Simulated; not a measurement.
## The substitutional impurity Co_V in VInO4 (Cmcm) at charge −2

Aim: the structure, spin and electronic states of Co_V in VInO4 (Cmcm) with charge −2. The model is a cell of 48 host atoms with 1 V taken out and 1 Co put in.

Program: an electronic-structure code. Level of theory: plane-wave PAW DFT, PBEsol; relaxation and single points of a defect supercell at fixed charge in a uniform background. Results are calculated unless marked as measured.

### Step 1. The starting structure

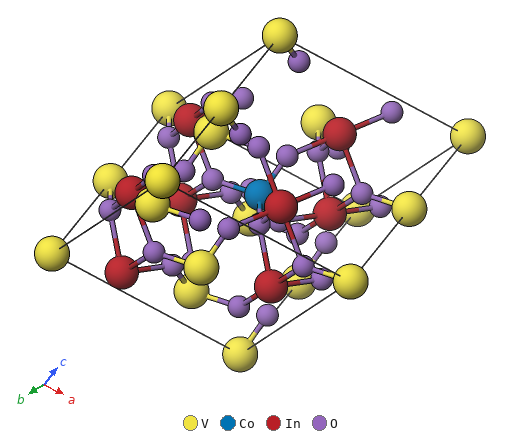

Start, viewed from a free direction; vanadium yellow, cobalt blue, indium red, oxygen purple. Bonds to atoms that aren't drawn are left out. Some periodic images of atoms are drawn too.

The cell holds 48 atoms: 7 V, 1 Co, 8 In and 32 O. Cell: a = 10.825 Å, b = 8.776 Å, c = 10.294 Å, α = 68.6°, β = 49.0°, γ = 62.3°. It derives from VInO4 (space group Cmcm). Nearest the centre at fractional (0.195, 0.555, 0.445): Co5 at 0.00 Å, O29 at 1.66 Å, O18 at 1.66 Å, O45 at 1.77 Å, O34 at 1.77 Å, In16 at 3.49 Å, In10 at 3.49 Å, In15 at 3.53 Å. The cell carries charge −2.

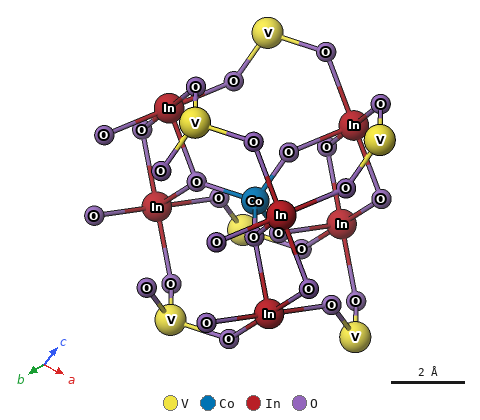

The atoms within 5 Å of the centre.

The host's dielectric constants go in as inputs: (4.37, 4.10, 4.02) for the electrons alone, (11.27, 8.42, 8.44) with the ions, from a response run on this crystal (DFPT, PBEsol) at that run's own cell.

The cell's shortest repeat is 8.8 Å.

The total moment is held at 2 μB.

### Step 2. Relaxing the atoms, PBEsol

Each atom starts 0.05 Å or so off its site in a random direction: a symmetric start keeps its symmetry, and would miss off-centre moves and Jahn–Teller distortions. Forces are taken at the zone centre alone. The cell holds 2 electrons more than the neutral one, with a uniform background that keeps it neutral on the whole. The moment is locked at 2 μB to get this spin state; other moments, where tried, are runs of their own.

Input file qm2_M2.relax_smeared/input.yaml:

```yaml
crystal:
  lattice:
    - [0.0, 8.54727281, 6.6422475]
    - [5.73624805, 0.0, 6.6422475]
    - [5.73624805, 8.54727281, 0.0]
  atoms:
    - { symbol: V, position: [0.30456279, 0.94543721, 0.05456279] }
    - { symbol: V, position: [0.30456279, 0.94543721, 0.55456279] }
    - { symbol: V, position: [0.80456279, 0.44543721, 0.05456279] }
    - { symbol: V, position: [0.80456279, 0.44543721, 0.55456279] }
    - { symbol: Co, position: [0.19543721, 0.55456279, 0.44543721], spin: 2.0 }
    - { symbol: V, position: [0.19543721, 0.55456279, 0.94543721] }
    - { symbol: V, position: [0.69543721, 0.05456279, 0.44543721] }
    - { symbol: V, position: [0.69543721, 0.05456279, 0.94543721] }
    - { symbol: In, position: [0.25, 0.25, 0.25] }
    - { symbol: In, position: [0.25, 0.25, 0.75] }
    - { symbol: In, position: [0.75, 0.75, 0.25] }
    - { symbol: In, position: [0.75, 0.75, 0.75] }
    - { symbol: In, position: [0.0, 0.0, 0.0] }
    - { symbol: In, position: [0.0, 0.0, 0.5] }
    - { symbol: In, position: [0.5, 0.5, 0.0] }
    - { symbol: In, position: [0.5, 0.5, 0.5] }
    - { symbol: O, position: [0.14926904, 0.39654553, 0.10345447] }
    - { symbol: O, position: [0.14926904, 0.39654553, 0.60345447] }
    - { symbol: O, position: [0.64926904, 0.89654553, 0.10345447] }
    - { symbol: O, position: [0.64926904, 0.89654553, 0.60345447] }
    - { symbol: O, position: [0.14654553, 0.89926904, 0.10073096] }
    - { symbol: O, position: [0.14654553, 0.89926904, 0.60073096] }
    - { symbol: O, position: [0.64654553, 0.39926904, 0.10073096] }
    - { symbol: O, position: [0.64654553, 0.39926904, 0.60073096] }
    - { symbol: O, position: [0.35073096, 0.10345447, 0.39654553] }
    - { symbol: O, position: [0.35073096, 0.10345447, 0.89654553] }
    - { symbol: O, position: [0.85073096, 0.60345447, 0.39654553] }
    - { symbol: O, position: [0.85073096, 0.60345447, 0.89654553] }
    - { symbol: O, position: [0.35345447, 0.60073096, 0.39926904] }
    - { symbol: O, position: [0.35345447, 0.60073096, 0.89926904] }
    - { symbol: O, position: [0.85345447, 0.10073096, 0.39926904] }
    - { symbol: O, position: [0.85345447, 0.10073096, 0.89926904] }
    - { symbol: O, position: [0.00921676, 0.74078324, 0.01611997] }
    - { symbol: O, position: [0.00921676, 0.74078324, 0.51611997] }
    - { symbol: O, position: [0.50921676, 0.24078324, 0.01611997] }
    - { symbol: O, position: [0.50921676, 0.24078324, 0.51611997] }
    - { symbol: O, position: [0.49078324, 0.75921676, 0.48388003] }
    - { symbol: O, position: [0.49078324, 0.75921676, 0.98388003] }
    - { symbol: O, position: [0.99078324, 0.25921676, 0.48388003] }
    - { symbol: O, position: [0.99078324, 0.25921676, 0.98388003] }
    - { symbol: O, position: [0.23388003, 0.01611997, 0.24078324] }
    - { symbol: O, position: [0.23388003, 0.01611997, 0.74078324] }
    - { symbol: O, position: [0.73388003, 0.51611997, 0.24078324] }
    - { symbol: O, position: [0.73388003, 0.51611997, 0.74078324] }
    - { symbol: O, position: [0.26611997, 0.48388003, 0.25921676] }
    - { symbol: O, position: [0.26611997, 0.48388003, 0.75921676] }
    - { symbol: O, position: [0.76611997, 0.98388003, 0.25921676] }
    - { symbol: O, position: [0.76611997, 0.98388003, 0.75921676] }
  host:
    repeats: [1, 1, 1]
    atoms:
      - { symbol: V, position: [0.30456279, 0.94543721, 0.05456279] }
      - { symbol: V, position: [0.30456279, 0.94543721, 0.55456279] }
      # ... 46 more atoms of the perfect host
total_charge: -2
basis:
  ecutwfc: 420
  xc_grid: 2
hamiltonian:
  xc: pbesol
kpoints:
  mp_grid: { grid: [1, 1, 1] }
magnetization:
  spin_polarized: true
  initial_magnetization: 2
  spin_locking: { lock_magnetization: hard }
scf:
  occupations: { method: fermi_dirac, width: 0.01 }
  max_iter: 60
output:
  forces: true
  charged_corrections:
    epsilon: [4.37, 4.1, 4.02]
    static_epsilon: [11.27, 8.42, 8.44]
    defect_position: [0.195437, 0.554563, 0.445437]
relax:
  f_tol: 0.01
  max_steps: 80
  random_displacement: { amplitude: 0.05, seed: 8 }
checkpoint:
  write: "../qm2_M2.relax_smeared.run"
  compress: false
  write_wavefunctions: true
  write_every: 100000
```

On the command line:

```sh
dft run input.yaml --threads 4 --pin off --max-ram 7536MiB --backend cpu --events-out ev --progress --plain --runs-dir out
```

Numbers of over 12 decimals in the logs are rounded to 6 here.

The log of the run:

```text
[... repeated set-up lines and file paths are left out, and long positions are rounded to six places ...]
Engine: dft, x86_64-unknown-linux-gnu
Pseudopotentials: kind: paw
Pseudopotential: V, paw, valence charge 13, recommended cutoff 420 eV (normal), V.paw
Pseudopotential: Co, paw, valence charge 17, recommended cutoff 420 eV (normal), Co.paw
Pseudopotential: In, paw, valence charge 13, recommended cutoff 420 eV (normal), In.paw
Pseudopotential: O, paw, valence charge 6, recommended cutoff 420 eV (normal), O.paw
Functional definition: PBEsol
  exchange = pbesol_x
  correlation = pbesol_c
Crystal: 48 atoms, lattice volume = 651.329 Å³
Basis set: ecut = 420 eV, 12709 PW (Γ), exchange–correlation on 150×120×144 points (8 copies of the dense FFT grid, shifted against one another)
Bands: 252, of which v1, the nominal top of the filled ones, is band 203 counted from 1 (202 counted from 0)
Symmetry: 1 space group operations
k-points: 1
Non-local potential: V, projectors of the file, l = 0: 3, l = 1: 2, l = 2: 3, l = 3: 1
Non-local potential: Co, projectors of the file, l = 0: 3, l = 1: 2, l = 2: 3, l = 3: 1
Non-local potential: In, projectors of the file, l = 0: 2, l = 1: 2, l = 2: 2, l = 3: 2
Non-local potential: O, projectors of the file, l = 0: 2, l = 1: 2, l = 2: 1
PAW form: soft (Blöchl's): semilocal exchange-correlation on the pseudo side does not see the compensation charge
PAW frozen core: V, regenerated for the run's functional, and the local potential with it (the file was generated under x = pbe(κ = 0.804, μ = 0.219515), c = pbe(β = 0.066725))
PAW frozen core: Co, regenerated for the run's functional, and the local potential with it (the file was generated under x = pbe(κ = 0.804, μ = 0.219515), c = pbe(β = 0.066725))
PAW frozen core: In, regenerated for the run's functional, and the local potential with it (the file was generated under x = pbe(κ = 0.804, μ = 0.219515), c = pbe(β = 0.066725))
PAW frozen core: O, regenerated for the run's functional, and the local potential with it (the file was generated under x = pbe(κ = 0.804, μ = 0.219515), c = pbe(β = 0.066725))
PAW one-centre angular grid: V, 590 points (default); XC on 64 Gauss nodes
PAW one-centre angular grid: Co, 590 points (default); XC on 64 Gauss nodes
PAW one-centre angular grid: In, 590 points (default); XC on 64 Gauss nodes
PAW one-centre angular grid: O, 110 points (default); XC on 64 Gauss nodes
Initial density: superposition of atomic densities (chi_scale 0.1, normalization cell, long waves kept (reshape's long-wave potential 0.04 eV rms))
Starting moments: Σ|m| = 2 μB on 1 of 48 sites
Initial wavefunctions: pseudopotential atomic-orbital guess
Functional: x = pbesol(κ = 0.804, μ = 0.123457), c = pbesol(β = 0.046)
SCF iter   1: F=—  HF=-87439.764860 eV  |F-HF|=—  |Δ(HF+E_count)|=         —  Δρ=3.49e-2 (↑3.48e-2 ↓3.49e-2)  dr2=3.23e1  dr2_m=4.75e-1  M=2.000 μB ∫|m|=2.997 μB  β_m=0.30  ethr=3.10e-3  ⟨swp⟩=6.0  Hψ=1665  notcnv=0  defer=54
preconditioner: auto → Resta (q_TF=auto, 2.522 Å⁻¹)  ε∞=5.9  [insulator: Δε(μ)=0.046 eV  Ē_g=12.207 eV  σ=0.010 eV  W_gap=0.82  n_scr=190 (ndim 8)  ℏωp=26.9 eV  f_vac=0.043  D(μ)=16.74/eV (n_scr^D=106)  ε∞_Penn≈5.9]
spin=Collinear: Resta preconditioning applied to the charge; magnetization (m = ρ↑ − ρ↓) channel mixes plain (no charge-response kernel on spin).
SCF iter   2: F=—  HF=-87435.952919 eV  |F-HF|=—  |Δ(HF+E_count)|=    3.81e0  Δρ=2.54e-2 (↑2.49e-2 ↓2.54e-2)  dr2=1.31e1  dr2_m=1.90e-1  M=2.000 μB ∫|m|=2.426 μB  β_m=0.41  ethr=3.10e-3  ⟨swp⟩=2.0  Hψ=596  notcnv=0  defer=81
SCF iter   3: F=—  HF=-87435.415551 eV  |F-HF|=—  |Δ(HF+E_count)|=   5.37e-1  Δρ=1.59e-2 (↑1.53e-2 ↓1.59e-2)  dr2=5.77e0  dr2_m=6.87e-2  M=2.000 μB ∫|m|=2.700 μB  β_m=0.53  ethr=3.10e-3  ⟨swp⟩=3.0  Hψ=927  notcnv=0  defer=81
SCF iter   4: F=—  HF=-87434.711505 eV  |F-HF|=—  |Δ(HF+E_count)|=   7.04e-1  Δρ=9.89e-3 (↑5.73e-3 ↓9.89e-3)  dr2=1.96e0  dr2_m=6.64e-2  M=2.000 μB ∫|m|=2.346 μB  β_m=0.51  ethr=1.42e-3  ⟨swp⟩=3.5  Hψ=910  notcnv=0  defer=79
SCF iter   5: F=—  HF=-87434.676742 eV  |F-HF|=—  |Δ(HF+E_count)|=   3.48e-2  Δρ=5.06e-3 (↑5.06e-3 ↓3.84e-3)  dr2=4.05e-1  dr2_m=3.78e-2  M=2.000 μB ∫|m|=2.395 μB  β_m=0.58  ethr=4.82e-4  ⟨swp⟩=2.5  Hψ=916  notcnv=0  defer=79
SCF iter   6: F=—  HF=-87434.702662 eV  |F-HF|=—  |Δ(HF+E_count)|=   2.59e-2  Δρ=3.63e-3 (↑3.63e-3 ↓2.46e-3)  dr2=1.87e-1  dr2_m=1.70e-2  M=2.000 μB ∫|m|=2.357 μB  β_m=0.57  ethr=9.97e-5  ⟨swp⟩=3.0  Hψ=836  notcnv=0  defer=78
SCF iter   7: F=—  HF=-87434.719486 eV  |F-HF|=—  |Δ(HF+E_count)|=         —  Δρ=2.34e-3 (↑2.08e-3 ↓2.34e-3)  dr2=6.21e-2  dr2_m=1.80e-2  M=2.000 μB ∫|m|=2.287 μB  β_m=0.57  ethr=4.61e-5  ⟨swp⟩=2.0  Hψ=930  notcnv=0  defer=78
Mixer restart at iter 7: flushing history
SCF iter   8: F=—  HF=-87434.734005 eV  |F-HF|=—  |Δ(HF+E_count)|=   1.45e-2  Δρ=2.68e-3 (↑2.68e-3 ↓2.28e-3)  dr2=1.58e-1  dr2_m=7.32e-3  M=2.000 μB ∫|m|=2.276 μB  β_m=0.48  ethr=1.53e-5  ⟨swp⟩=3.0  Hψ=935  notcnv=0  defer=78
SCF iter   9: F=—  HF=-87434.721572 eV  |F-HF|=—  |Δ(HF+E_count)|=   1.24e-2  Δρ=1.15e-3 (↑1.15e-3 ↓1.12e-3)  dr2=1.88e-2  dr2_m=4.57e-3  M=2.000 μB ∫|m|=2.275 μB  β_m=0.40  ethr=1.53e-5  ⟨swp⟩=3.0  Hψ=1000  notcnv=0  defer=82
SCF iter  10: F=—  HF=-87434.723860 eV  |F-HF|=—  |Δ(HF+E_count)|=   2.29e-3  Δρ=8.18e-4 (↑3.37e-4 ↓8.18e-4)  dr2=5.83e-3  dr2_m=9.77e-4  M=2.000 μB ∫|m|=2.265 μB  β_m=0.40  ethr=4.62e-6  ⟨swp⟩=2.0  Hψ=526  notcnv=0  defer=82
SCF iter  11: F=—  HF=-87434.724737 eV  |F-HF|=—  |Δ(HF+E_count)|=   8.77e-4  Δρ=1.52e-4 (↑1.36e-4 ↓1.52e-4)  dr2=7.26e-4  dr2_m=1.94e-5  M=2.000 μB ∫|m|=2.263 μB  β_m=0.66  ethr=1.44e-6  ⟨swp⟩=2.0  Hψ=909  notcnv=0  defer=82
SCF iter  12: F=—  HF=-87434.725495 eV  |F-HF|=—  |Δ(HF+E_count)|=   7.58e-4  Δρ=2.13e-4 (↑1.68e-4 ↓2.13e-4)  dr2=1.18e-3  dr2_m=9.48e-6  M=2.000 μB ∫|m|=2.261 μB  β_m=0.57  ethr=1.79e-7  ⟨swp⟩=2.0  Hψ=912  notcnv=0  defer=82
SCF iter  13: F=—  HF=-87434.725560 eV  |F-HF|=—  |Δ(HF+E_count)|=   6.54e-5  Δρ=7.95e-5 (↑7.79e-5 ↓7.95e-5)  dr2=2.11e-4  dr2_m=2.03e-6  M=2.000 μB ∫|m|=2.261 μB  β_m=0.51  ethr=1.79e-7  ⟨swp⟩=2.0  Hψ=895  notcnv=0  defer=82
SCF iter  14: F=—  HF=-87434.725585 eV  |F-HF|=—  |Δ(HF+E_count)|=   2.45e-5  Δρ=3.96e-5 (↑2.64e-5 ↓3.96e-5)  dr2=1.79e-5  dr2_m=6.77e-7  M=2.000 μB ∫|m|=2.261 μB  β_m=0.68  ethr=5.20e-8  ⟨swp⟩=2.0  Hψ=668  notcnv=0  defer=82
SCF iter  15: F=—  HF=-87434.725598 eV  |F-HF|=—  |Δ(HF+E_count)|=   1.28e-5  Δρ=3.96e-5 (↑2.27e-5 ↓3.96e-5)  dr2=2.13e-5  dr2_m=8.40e-7  M=2.000 μB ∫|m|=2.261 μB  β_m=0.68  ethr=4.40e-9  ⟨swp⟩=2.0  Hψ=910  notcnv=0  defer=82
[...]
SCF iter   1: F=—  HF=-87436.719897 eV  |F-HF|=—  |Δ(HF+E_count)|=         —  Δρ=4.52e-4 (↑4.52e-4 ↓2.64e-4)  dr2=5.82e-4  dr2_m=2.39e-4  M=2.000 μB ∫|m|=2.302 μB  β_m=0.65  ethr=1.96e-6  ⟨swp⟩=6.0  Hψ=1308  notcnv=0  defer=10
SCF iter   2: F=—  HF=-87436.720515 eV  |F-HF|=—  |Δ(HF+E_count)|=   6.18e-4  Δρ=1.72e-4 (↑1.72e-4 ↓1.18e-4)  dr2=1.55e-4  dr2_m=4.36e-5  M=2.000 μB ∫|m|=2.302 μB  β_m=0.62  ethr=1.43e-7  ⟨swp⟩=2.0  Hψ=994  notcnv=0  defer=14
SCF iter   3: F=—  HF=-87436.720539 eV  |F-HF|=—  |Δ(HF+E_count)|=   2.35e-5  Δρ=1.14e-4 (↑1.14e-4 ↓9.04e-5)  dr2=2.34e-4  dr2_m=1.02e-5  M=2.000 μB ∫|m|=2.302 μB  β_m=0.55  ethr=3.82e-8  ⟨swp⟩=2.0  Hψ=907  notcnv=0  defer=14
SCF iter   4: F=—  HF=-87436.720515 eV  |F-HF|=—  |Δ(HF+E_count)|=   2.39e-5  Δρ=3.66e-5 (↑3.43e-5 ↓3.66e-5)  dr2=2.10e-5  dr2_m=2.86e-6  M=2.000 μB ∫|m|=2.302 μB  β_m=0.57  ethr=3.82e-8  ⟨swp⟩=2.0  Hψ=884  notcnv=0  defer=14
SCF iter   5: F=—  HF=-87436.720513 eV  |F-HF|=—  |Δ(HF+E_count)|=   1.51e-6  Δρ=2.29e-5 (↑1.86e-5 ↓2.29e-5)  dr2=5.28e-6  dr2_m=1.35e-6  M=2.000 μB ∫|m|=2.302 μB  β_m=0.65  ethr=5.17e-9  ⟨swp⟩=2.0  Hψ=882  notcnv=0  defer=14
SCF iter   6: F=—  HF=-87436.720514 eV  |F-HF|=—  |Δ(HF+E_count)|=   3.93e-7  Δρ=1.51e-5 (↑1.51e-5 ↓1.13e-5)  dr2=2.33e-6  dr2_m=5.34e-7  M=2.000 μB ∫|m|=2.302 μB  β_m=0.67  ethr=1.30e-9  ⟨swp⟩=2.0  Hψ=902  notcnv=0  defer=14
SCF iter   7: F=—  HF=-87436.720514 eV  |F-HF|=—  |Δ(HF+E_count)|=   4.07e-8  Δρ=9.20e-6 (↑7.12e-6 ↓9.20e-6)  dr2=6.97e-7  dr2_m=2.39e-7  M=2.000 μB ∫|m|=2.302 μB  β_m=0.73  ethr=5.73e-10  ⟨swp⟩=2.0  Hψ=852  notcnv=0  defer=14
SCF iter   8: F=—  HF=-87436.720514 eV  |F-HF|=—  |Δ(HF+E_count)|=   1.07e-7  Δρ=5.57e-6 (↑5.25e-6 ↓5.57e-6)  dr2=6.24e-7  dr2_m=4.15e-8  M=2.000 μB ∫|m|=2.302 μB  β_m=0.73  ethr=1.72e-10  ⟨swp⟩=2.0  Hψ=910  notcnv=0  defer=14
SCF iter   9: F=—  HF=-87436.720514 eV  |F-HF|=—  |Δ(HF+E_count)|=   7.80e-8  Δρ=4.54e-6 (↑4.39e-6 ↓4.54e-6)  dr2=4.60e-7  dr2_m=2.32e-8  M=2.000 μB ∫|m|=2.302 μB  β_m=0.72  ethr=1.54e-10  ⟨swp⟩=2.0  Hψ=910  notcnv=0  defer=14
SCF iter  10: F=—  HF=-87436.720514 eV  |F-HF|=—  |Δ(HF+E_count)|=   5.81e-8  Δρ=4.18e-6 (↑4.18e-6 ↓3.72e-6)  dr2=2.09e-7  dr2_m=3.76e-8  M=2.000 μB ∫|m|=2.302 μB  β_m=0.67  ethr=1.13e-10  ⟨swp⟩=2.0  Hψ=910  notcnv=0  defer=14
SCF iter  11: F=—  HF=-87436.720514 eV  |F-HF|=—  |Δ(HF+E_count)|=   4.95e-9  Δρ=2.05e-6 (↑2.05e-6 ↓1.89e-6)  dr2=1.94e-8  dr2_m=1.85e-8  M=2.000 μB ∫|m|=2.302 μB  β_m=0.83  ethr=5.14e-11  ⟨swp⟩=2.0  Hψ=910  notcnv=0  defer=14
SCF iter  12: F=-87436.720514 eV  HF=-87436.720514 eV  |F-HF|=7.08e-8  |Δ(HF+E_count)|=   1.86e-8  Δρ=2.03e-6 (↑1.70e-6 ↓2.03e-6)  dr2=7.89e-8  dr2_m=4.54e-9  M=2.000 μB ∫|m|=2.302 μB  ethr=4.78e-12  ⟨swp⟩=1.0  Hψ=1422  notcnv=0
SCF 9 converged in 12 iterations: F = -87436.720514 eV  dr2 = 7.89e-8
relax step   9: F+E_penalty+E_count = -87436.72051379 eV  Δ(F+E_penalty+E_count) = -4.865e-5 eV  max|allowed force component| = 5.438e-3 eV/Å  Δτ_max = 0.0128 Å  (12 SCF iters, accepted)
NSCF: frozen V_eff on 1 k-points
the band table was solved once a step of the walk had ended and its energy, with any forces and stress, was formed, with the checks that follow a solve (1800 applications of the Hamiltonian). They found nothing against the state; [...]
SCF converged after 12 iterations
Stability checked in part: among states of this total moment the steps that led to this state did not find it unstable. No probe was made; neither looks for a lower state of another moment (fixed_total_moment; see scf.lower_state_search)
Magnetization: 2.0000 μB (204.0000 up, 202.0000 down)
Absolute magnetization: 2.3202 μB (∫|ρ↑−ρ↓|, with the PAW one-centre terms)
Spin contamination: 0.1104 ħ² per cell (⟨S²⟩ above its minimum at these occupations)
Per-site moments (μB) at R_I (Å): [(-0.000403056, 0.683856), (-0.0086138, 0.683914), (-0.010439, 0.684638), [... 45 left out ...]
Free energy (F): -87436.720514 eV
Harris-Foulkes:  -87436.720514 eV  (|F-HF|=7.08e-8)
Internal energy: -87436.720514 eV  (E = F + TS)
E sigma→0 (E₀):  -87436.720514 eV
Fermi energy:    8.046617 (↑ 7.772821, ↓ 8.208921) eV
--- Per-component energies (eV) ---
  E_band       = -3269.722247
  E_kinetic    = 10360.383310
  E_local      = -37967.545154  (includes V_loc(G=0)·N_el)
  E_nonlocal   = 4652.698751
  E_hartree    = 15144.693407
  E_xc         = -5085.431271
  E_vxc        = -5127.808394  (∫ρ·V_xc dr)
  E_paw        = -46666.477512  (= ΣΔE_a)
  E_vpaw       = -5476.913120  (= ΣTr[D̂ρ^β])
  E_aug_tail   = 0.079179  (compensation charges beyond the density's cutoff)
  E_ewald      = -27879.373830
  E_core_change = 4.252606  (= ΣΔE_core)
  E_smearing   = -0.000000  (= −TS)
  E_closure    = -0.000000  (closes the sum)
  E_deformation_potential = -28.818153  (in the stress; not in F)
  Σ components = -87436.720514   (vs F -87436.720514, Δ=0.00e0)
--- Forces (eV/Å), atoms counted from 1 ---
  atom   1  V      0.00056212     0.00155920    -0.00045045
  atom   2  V      0.00070840    -0.00293619    -0.00068494
  [... 2 atoms left out ...]
  atom   5  Co     0.00468180    -0.00313669     0.00163246
  [... 3 atoms left out ...]
  atom   9  In     0.00083439     0.00184011    -0.00017645
  atom  10  In    -0.00014097    -0.00230029    -0.00028311
  [... 3 atoms left out ...]
  atom  14  In     0.00039835    -0.00025338    -0.00173834
  atom  15  In    -0.00027991     0.00138718     0.00026590
  atom  16  In    -0.00063883     0.00047533     0.00090636
  [... 1 atom left out ...]
  atom  18  O     -0.00231891     0.00192722    -0.00350759
  [... 10 atoms left out ...]
  atom  29  O      0.00017267    -0.00195711     0.00162386
  [... 4 atoms left out ...]
  atom  34  O     -0.00543843     0.00205994     0.00017245
  [... 10 atoms left out ...]
  atom  45  O      0.00239976     0.00147437     0.00077953
  [... 3 atoms left out ...]
  max |Σ_I F_I| component: 1.04e-4 eV/Å
--- Charged-cell corrections in eV (Makov–Payne, q = -2.000 e, ε = [11.270, 8.420, 8.440]) ---
  F (periodic)     = -87436.720514  (uncorrected; the corrections below are reported, never added to it)
  E_corr1          = +1.024886  (monopole, q²α_M/2ε̄L, of the cell on which ε is isotropic)
  F Makov-Payne    = -87435.695628  (F + E_corr1; no measured alignment; for a localised charge, not one spread in a band: unchecked)
  no potential alignment in this run, which stands beside a crystal: run the host's input off dft write-host-input, and read the two finished runs by dft place-levels (neither reads a slab, a wire or a sheet, whose cell leaves a vacuum)
--- Band table (eV) ---
  k-point 0 ↑: bands = ["-88.4847", "-58.1484", "-58.1468", "-58.0429", [... 244 left out ...] "12.8990", "13.3111", "13.3435", "13.3926"]
  k-point 0 ↓: bands = ["-86.5818", "-58.1482", "-58.1473", "-58.0586", [... 244 left out ...] "12.9076", "13.3205", "13.3539", "13.4097"]
--- Relaxed structure (9 steps of the walk, 8 accepted, 0 SCFs on fresh bases) ---
  F+E_penalty+E_count = -87436.72051379 eV   max|allowed force component| = 5.438e-3 eV/Å
  atoms:
    - { symbol: V, position: [0.308519, 0.948949, 0.050086] }
    - { symbol: V, position: [0.306667, 0.943319, 0.556326] }
    [... 2 atoms left out ...]
    - { symbol: Co, position: [0.194217, 0.555731, 0.442647] }
    [... 3 atoms left out ...]
    - { symbol: In, position: [0.247845, 0.254850, 0.255416] }
    - { symbol: In, position: [0.246411, 0.256692, 0.742731] }
    [... 3 atoms left out ...]
    - { symbol: In, position: [0.006452, -0.009569, 0.497047] }
    - { symbol: In, position: [0.493539, 0.502338, 0.008400] }
    - { symbol: In, position: [0.493021, 0.503572, 0.496264] }
    [... 1 atom left out ...]
    - { symbol: O, position: [0.150548, 0.386714, 0.601709] }
    [... 10 atoms left out ...]
    - { symbol: O, position: [0.350629, 0.611570, 0.401762] }
    [... 4 atoms left out ...]
    - { symbol: O, position: [-0.000371, 0.751760, 0.511400] }
    [... 10 atoms left out ...]
    - { symbol: O, position: [0.262273, 0.486031, 0.248623] }
    [... 3 atoms left out ...]
```

Wall time 1.8 min (4 threads of Intel Xeon Platinum 8488C (Sapphire Rapids), shared host); peak memory 1.5 GiB; 6.4 min of CPU time.

(Continued in part 2 of 2.)

[Logs are printed without paths, hosts, clocks, repeated set-up lines and the standing remarks that a program may print on its own settings, such as how far it seeks lower states.]

[Hosts, paths, dates, database ids (printed as entryN), source tags and the programs' standing remarks are cut or masked in the printed files.]

[A defect's name tells the site on which it was built; relaxed atoms can leave that site.]

[For some hosts the program warned that the k-mesh of the response run may be too coarse for force constants and the static dielectric constant; such warnings are not shown here.]
